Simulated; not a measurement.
# Density of states and valence spectrum of LaPd₃

LaPd₃, cubic, space group Pm3̄m (No. 221); a = 4.228 Å. Computed with LDA+U (a plane-wave cutoff of 420 eV and 8 × 8 × 8 k-points); the density of states was taken on 12 × 12 × 12 k-points. An effective U acts on La f (6 eV). Each shell's density of states is weighted with its atomic cross section and its angular factor (unpolarised light, analyser at 60°) and broadened (Gaussian of 0.45 eV, Lorentzian of 0.2 eV).

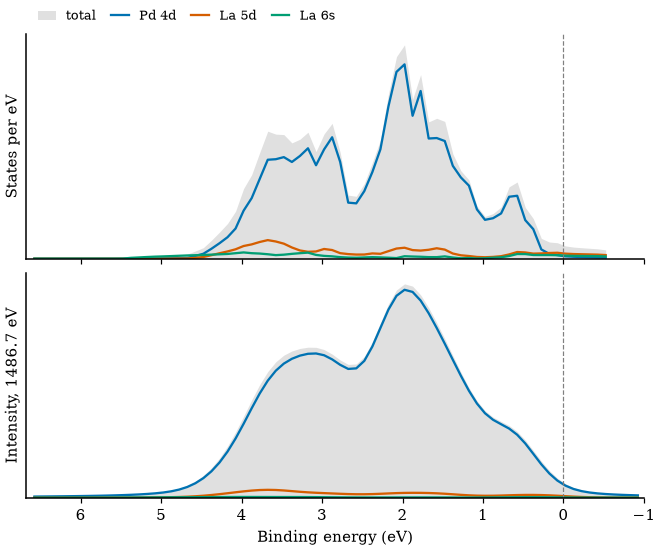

Of the filled states in the plot 84 % are Pd 4d, but they give 95 % of the intensity that these states yield at 1486.7 eV, since their cross section per electron is the larger one. In the plot the spectrum peaks at 2.0 eV (Pd 4d, 97 %) and 3.2 eV (Pd 4d, 96 %). Another strong line lies outside the plot: La 5p at 15.9 eV. Spin–orbit coupling, left out here, splits the La 5p line.

The levels are Kohn–Sham ones, so measured peaks can lie elsewhere, and satellites and background are missing.

Cost of the run (SCF, states at listed k-points, bands and DOS, LDA+U, LaPd3, 4 atoms, k-mesh 8×8×8, cutoff 420 eV, dense mesh 12×12×12): 7.6 s of wall time on 4 threads of AMD EPYC 9R14 (Zen 4), shared host.
